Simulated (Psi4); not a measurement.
# SiS (SMILES [Si-]#[S+]) at B3LYP/6-31G(d) (Cartesian functions)

Aim: the vertical ionisation energy of SiS at B3LYP/6-31G* (Cartesian functions), from 2 runs. The job is set up through a QCSchema input.

The results are computed with Psi4 1.11.

1 further run of the same task is left out (it didn't finish).

**What was measured.**

NIST CCCBDB quotes, for the gas: dipole moment 1.73 D.

The results are compared with them further down.

## (1) The structure to begin with

SiS: 2 atoms, total charge 0, spin state singlet. SMILES: `[Si-]#[S+]`. The bond length is the measured one.

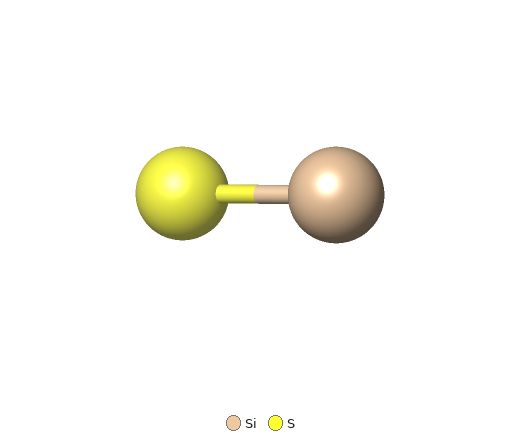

Viewed from a chosen angle; silicon light orange, sulfur yellow.

## (2) Energy and gradient at B3LYP/6-31G(d) (Cartesian functions)

Contents of input.json:

```json
{
 "schema_name": "qcschema_input",
 "schema_version": 1,
 "molecule": {
  "schema_name": "qcschema_molecule",
  "schema_version": 2,
  "symbols": ["Si", "S"],
  "geometry": [0.0, 0.0, 0.0, 0.0, 0.0, 3.6458883],
  "molecular_charge": 0,
  "molecular_multiplicity": 1,
  "fix_symmetry": "c1",
  "fix_com": true,
  "fix_orientation": true
 },
 "driver": "gradient",
 "model": {
  "method": "b3lyp",
  "basis": "6-31G*"
 },
 "keywords": {
  "reference": "rks",
  "puream": false,
  "e_convergence": 1e-09,
  "d_convergence": 1e-08,
  "scf_type": "pk",
  "dft_radial_points": 99,
  "dft_spherical_points": 590,
  "scf_properties": ["LOWDIN_CHARGES", "WIBERG_LOWDIN_INDICES", "DIPOLE"]
 }
}
```

The run is started by

```
$ psi4 --qcschema input.json -n 1 --memory 1600MB
```

stdout:

```text
[...]
  Running in c1 symmetry.
[...]
  Nuclear repulsion =   61.439073709416711
[...]
  Multiplicity = 1
[...]
  Nalpha       = 15
  Nbeta        = 15
[...]
    Number of basis functions: 38
[...]
   @RKS iter   1:  -687.60734820967446   -2.37861e-01   9.26664e-03 DIIS/ADIIS
[...]
   @RKS iter  10:  -687.69478970576370    0.00000e+00   2.15963e-09 DIIS
[...]
    Orbital Energies [Eh]
    ---------------------
    Doubly Occupied:
       1A    -88.871334     2A    -66.175620     3A     -7.936800
       4A     -5.896917     5A     -5.896864     6A     -5.896864
       7A     -5.324769     8A     -3.683947     9A     -3.683947
      10A     -3.678922    11A     -0.718882    12A     -0.440472
      13A     -0.294031    14A     -0.294031    15A     -0.287443
[...]
  @RKS Final Energy:  -687.69478970576370
   => Energetics <=
    Nuclear Repulsion Energy =             61.4390737094167108
    One-Electron Energy =               -1073.4063439203814596
    Two-Electron Energy =                 361.7833291363234025
    DFT Exchange-Correlation Energy =     -37.5108486311223146
    Empirical Dispersion Energy =           0.0000000000000000
    VV10 Nonlocal Energy =                  0.0000000000000000
    Total Energy =                       -687.6947897057636965
[...]
 Multipole Moments:
 ------------------------------------------------------------------------------------
     Multipole            Electronic (a.u.)      Nuclear  (a.u.)        Total (a.u.)
 ------------------------------------------------------------------------------------
 L = 1.  Multiply by 2.5417464519 to convert [e a0] to [Debye]
 Dipole X            :         -0.0000000            0.0000000           -0.0000000
 Dipole Y            :         -0.0000000            0.0000000           -0.0000000
 Dipole Z            :        -59.0217473           58.3342128           -0.6875345
 Magnitude           :                                                    0.6875345
[...]
  -Total Gradient:
     Atom            X                  Y                   Z
    ------   -----------------  -----------------  -----------------
       1       -0.000000000000     0.000000000000     0.013623968901
       2       -0.000000000000    -0.000000000000    -0.013623708871
[...]
```

The result, in JSON:

```text
{
 "driver": "gradient",
 "model": {
  "method": "b3lyp",
  "basis": "6-31G*"
 },
 "success": true,
 "return_result": [-1.1557970266876597e-13, 6.470068196257516e-15, 0.013623968901097294, -4.557089636581484e-13, -1.3917379529092991e-13, -0.013623708871034146],
 "properties": {
  "calcinfo_nbasis": 38,
  "calcinfo_nmo": 38,
  "calcinfo_nalpha": 15,
  "calcinfo_nbeta": 15,
  "calcinfo_natom": 2,
  "nuclear_repulsion_energy": 61.43907370941671,
  "return_energy": -687.6947897057637,
  "return_gradient": [-1.1557970266876597e-13, 6.470068196257516e-15, 0.013623968901097294, -4.557089636581484e-13, -1.3917379529092991e-13, -0.013623708871034146],
  "scf_one_electron_energy": -1073.4063439203815,
  "scf_two_electron_energy": 361.7833291363234,
  "scf_xc_energy": -37.510848631122315,
  "scf_dipole_moment": [-7.927407287568733e-15, -9.404880948777092e-16, -0.6875344885280015],
  "scf_total_energy": -687.6947897057637,
  "scf_total_gradient": [-1.1557970266876597e-13, 6.470068196257516e-15, 0.013623968901097294, -4.557089636581484e-13, -1.3917379529092991e-13, -0.013623708871034146],
  "scf_iterations": 10
 }
}
```

Wall time 5.4 s (1 thread of Intel Xeon Platinum 8259CL at 2.50GHz (Skylake/Cascade Lake), shared host); peak memory 0.31 GiB.

## (3) The doublet cation: a single-point energy at UB3LYP/6-31G(d) (Cartesian functions)

Contents of input.json:

```json
{
 "schema_name": "qcschema_input",
 "schema_version": 1,
 "molecule": {
  "schema_name": "qcschema_molecule",
  "schema_version": 2,
  "symbols": ["Si", "S"],
  "geometry": [0.0, 0.0, 0.0, 0.0, 0.0, 3.6458883],
  "molecular_charge": 1,
  "molecular_multiplicity": 2,
  "fix_symmetry": "c1"
 },
 "driver": "energy",
 "model": {
  "method": "b3lyp",
  "basis": "6-31G*"
 },
 "keywords": {
  "reference": "uks",
  "puream": false,
  "e_convergence": 1e-09,
  "d_convergence": 1e-08,
  "scf_type": "pk",
  "dft_radial_points": 99,
  "dft_spherical_points": 590,
  "maxiter": 100,
  "scf_properties": ["WIBERG_LOWDIN_INDICES", "LOWDIN_CHARGES", "MULLIKEN_CHARGES"]
 }
}
```

The run is started by

```
$ psi4 --qcschema input.json -n 1 --memory 1600MB
```

stdout, shortened:

```text
[...]
  Running in c1 symmetry.
[...]
  Nuclear repulsion =   61.439073709416711
[...]
  Multiplicity = 2
[...]
  Nalpha       = 15
  Nbeta        = 14
[...]
    Number of basis functions: 38
[...]
   @UKS iter   1:  -687.22080679647127    1.48680e-01   8.66143e-03 DIIS/ADIIS
[...]
   @UKS iter  12:  -687.30967685026428   -7.27596e-12   8.25977e-09 DIIS
[...]
   @S^2 Observed:                7.560477903E-01
[...]
  @UKS Final Energy:  -687.30967685026428
   => Energetics <=
    Nuclear Repulsion Energy =             61.4390737094167108
    One-Electron Energy =               -1064.4546111944987388
    Two-Electron Energy =                 352.9725071424132352
    DFT Exchange-Correlation Energy =     -37.2666465075953965
    Empirical Dispersion Energy =           0.0000000000000000
    VV10 Nonlocal Energy =                  0.0000000000000000
    Total Energy =                       -687.3096768502641680
[...]
 Multipole Moments:
 ------------------------------------------------------------------------------------
     Multipole            Electronic (a.u.)      Nuclear  (a.u.)        Total (a.u.)
 ------------------------------------------------------------------------------------
 L = 1.  Multiply by 2.5417464519 to convert [e a0] to [Debye]
 Dipole X            :         -0.0000000            0.0000000           -0.0000000
 Dipole Y            :          0.0000000            0.0000000            0.0000000
 Dipole Z            :         -1.4363407            0.0013275           -1.4350132
 Magnitude           :                                                    1.4350132
[...]
  Mulliken Charges: (a.u.)
   Center  Symbol    Alpha    Beta     Spin     Total
       1    SI     6.89924  6.29295  0.60629  0.80781
       2     S     8.10076  7.70705  0.39371  0.19219
   Total alpha = 15.00000, Total beta = 14.00000, Total charge =  1.00000
  Lowdin Charges: (a.u.)
   Center  Symbol    Alpha    Beta     Spin     Total
       1    SI     6.92401  6.31121  0.61280  0.76478
       2     S     8.07599  7.68879  0.38720  0.23522
  Total alpha = 15.00000, Total beta = 14.00000, Total charge =  1.00000
[...]
```

The result, in JSON:

```text
{
 "driver": "energy",
 "model": {
  "method": "b3lyp",
  "basis": "6-31G*"
 },
 "success": true,
 "return_result": -687.3096768502643,
 "properties": {
  "calcinfo_nbasis": 38,
  "calcinfo_nmo": 38,
  "calcinfo_nalpha": 15,
  "calcinfo_nbeta": 14,
  "calcinfo_natom": 2,
  "nuclear_repulsion_energy": 61.43907370941671,
  "return_energy": -687.3096768502643,
  "scf_one_electron_energy": -1064.4546111944987,
  "scf_two_electron_energy": 352.97250714241324,
  "scf_xc_energy": -37.2666465075954,
  "scf_dipole_moment": [-4.5950299963675086e-15, 5.872059930254587e-15, -1.4350131572609905],
  "scf_total_energy": -687.3096768502643,
  "scf_iterations": 12
 }
}
```

It took 7.2 s on 1 thread of Intel Xeon Platinum 8259CL at 2.50GHz (Skylake/Cascade Lake), shared host; peak memory 0.31 GiB.

## (4) Summary of results

Level: B3LYP/6-31G* (Cartesian functions).

| quantity | value |
| --- | --- |
| singlet SiS: total energy | -687.69479 Eh |
| singlet SiS: dipole moment | 1.75 D |
| singlet SiS: HOMO energy | -7.82 eV |
| singlet SiS: LUMO energy | -2.48 eV |
| singlet SiS: HOMO–LUMO gap | 5.35 eV |
| singlet SiS: largest force on an atom | 0.701 eV/Å |
| doublet cation: total energy | -687.30968 Eh |
| doublet cation: HOMO energy (highest over α and β) | -15.00 eV |
| doublet cation: LUMO energy (lowest over α and β) | -13.14 eV |
| doublet cation: ⟨S²⟩ | 0.756 |
| vertical ionisation energy (to the doublet cation) | 10.479 eV |

Removing an electron at fixed nuclei costs 10.48 eV (242 kcal/mol). The largest force (singlet SiS) is 0.70 eV/Å: the shape isn't a stationary point for this species at this level. The negative HOMO energy of the first species, 7.82 eV, lies 2.66 eV below that difference. At B3LYP/6-31G*: The measured dipole moment is 1.73 D (NIST CCCBDB); the computed value is 0.02 D (1.0 %) too high.
